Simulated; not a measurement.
# PH− (doublet): inputs that go wrong at distance P1–H2 = 2.687 Å

2 inputs are run for PH− (doublet) as typed; the log has to tell whether the result can be used and what must change.

Computed with an electronic-structure code, Gaussian basis. Level: the settings change from run to run.

20 further runs of the same task are left out: 1 for a known fault of the program, 16 that didn't finish, 3 set aside as unsound or not needed.

### Step 1. The system

The geometry derives from a PBE0/def2-TZVPD stationary point (not a proven minimum). One bond is set to the value named and the two fragments are kept rigid.

2 atoms, charge -1, spin multiplicity 2.

Atoms are counted from 1 here; the program's logs count them from 0.

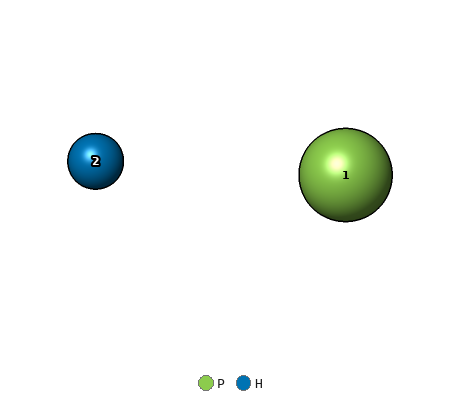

The structure; phosphorus green, hydrogen blue; atoms are numbered from 1 in the order of the file.

Coordinates:

```xyz
2
HP
P     0.0000    0.0000    0.0000
H     0.0000    0.0000    2.6870
```

### Step 2. Input 1

in.yaml

```yaml
crystal:
  periodic: [false, false, false]
  atoms:
    - {symbol: P, position_ang: [0.000000, 0.000000, 0.000000]}
    - {symbol: H, position_ang: [0.000000, 0.000000, 2.687000]}
basis:
  gaussian: {orbitals: 6-31G}
total_charge: -1
magnetization: {spin_polarized: false, initial_magnetization: 1}
correlation: {active_space: {window: {electrons: 3, orbitals: 3}, states: [{multiplicity: 2, weights: [1, 1, 1, 1, 1, 1, 1, 1, 1, 1, 1, 1, 1, 1, 1, 1, 1, 1, 1, 1, 1, 1, 1, 1, 1, 1, 1, 1, 1, 1]}]}}
```

On the command line:

```console
$ dft run in.yaml --threads 1 --pin off --events-out ev --progress --plain --max-ram 2393MiB
```

The log of the run:

```text
Functional definition: HF
  name "HF"
  cite "Fock, Z. Phys. 61, 126 (1930) doi:10.1007/BF01340294"
  parent pbe
  exchange = exact_x
  correlation = 0
279 factors; integrals over basis functions are off by at most 5.2e-8 eV
mean field evaluation 1: about -9281.5574 eV, gradient 1.1e1 eV
mean field evaluation 2: about -9281.5596 eV, gradient 1.1e1 eV
mean field evaluation 4: about -9282.3724 eV, gradient 7.9e-1 eV
mean field evaluation 8: about -9282.3779 eV, gradient 3.2e-4 eV
mean field evaluation 16: about -9282.3779 eV, gradient 1.1e-6 eV
mean field evaluation 32: about -9281.4812 eV, gradient 4.7e-1 eV
mean field -9282.37787322 eV, -341.1210950191 hartree, gradient 3.0e-6 eV, S^2 0.750000; 8 other end points of the search recorded, 0 dependent functions left out
reference -9282.37787322 eV, -341.1210950191 hartree; 9, 8 occupied and 6, 7 virtual orbitals, 279 factors
Error: 30 states are sought, and the space of determinants holds 8 states of this symmetry and spin
```

Wall time 0.12 s (1 thread of Arm Neoverse V2, shared host).

What is wrong: The run stopped with an error. The list of states asked for (weights, spin or count) can't be met. Fix: mend what the message names.

### Step 3. Input 2

in.yaml

```yaml
crystal:
  periodic: [false, false, false]
  atoms:
    - {symbol: P, position_ang: [0.000000, 0.000000, 0.000000]}
    - {symbol: H, position_ang: [0.000000, 0.000000, 2.687000]}
basis:
  gaussian: {orbitals: "6-31++G**"}
total_charge: -1
magnetization: {spin_polarized: false, initial_magnetization: 1}
correlation: {active_space: {ras: {orbitals: [3, 1, 20], electrons: 8, max_holes: 2, max_particles: 2}, fixed_orbitals: true}}
```

The command is unchanged.

The log of the run:

```text
Functional definition: HF
  name "HF"
  cite "Fock, Z. Phys. 61, 126 (1930) doi:10.1007/BF01340294"
  parent pbe
  exchange = exact_x
  correlation = 0
251 factors; integrals over basis functions are off by at most 2.2e-4 eV
mean field evaluation 1: about -9281.1893 eV, gradient 1.6e1 eV
mean field evaluation 2: about -9281.2181 eV, gradient 1.5e1 eV
mean field evaluation 4: about -9283.0150 eV, gradient 1.5e0 eV
mean field evaluation 8: about -9283.0572 eV, gradient 1.7e-1 eV
mean field evaluation 16: about -9271.7941 eV, gradient 2.1e1 eV
mean field evaluation 32: about -9280.5766 eV, gradient 1.5e-6 eV
mean field evaluation 64: about -9280.5766 eV, gradient 4.0e-4 eV
mean field evaluation 96: about -9280.6702 eV, gradient 7.0e-1 eV
mean field evaluation 128: about -9282.1206 eV, gradient 7.0e-2 eV
mean field -9283.05770504 eV, -341.1460783778 hartree, gradient 2.6e-6 eV, S^2 0.750000; 9 other end points of the search recorded, 0 dependent functions left out
reference -9283.05770504 eV, -341.1460783778 hartree; 9, 8 occupied and 20, 21 virtual orbitals, 251 factors
Error: 8 electrons in 24 orbitals form no window around the highest filled level of the reference
```

Wall time 0.3 s (1 thread of Arm Neoverse V2, shared host).

**Diagnosis.** The run stopped with an error. The electron count of the restricted space is wrong. Fix: count the correlated electrons again.

### Step 4. Summary

```
input              level                ended                                                               cause    time
    1  CASSCF(3,3)/6-31G  stopped by an error  the list of states asked for (weights, spin or count) can't be met  0.12 s
    2     CISD/6-31++G**  stopped by an error                 the electron count of the restricted space is wrong   0.3 s
```

2 stopped by an error.
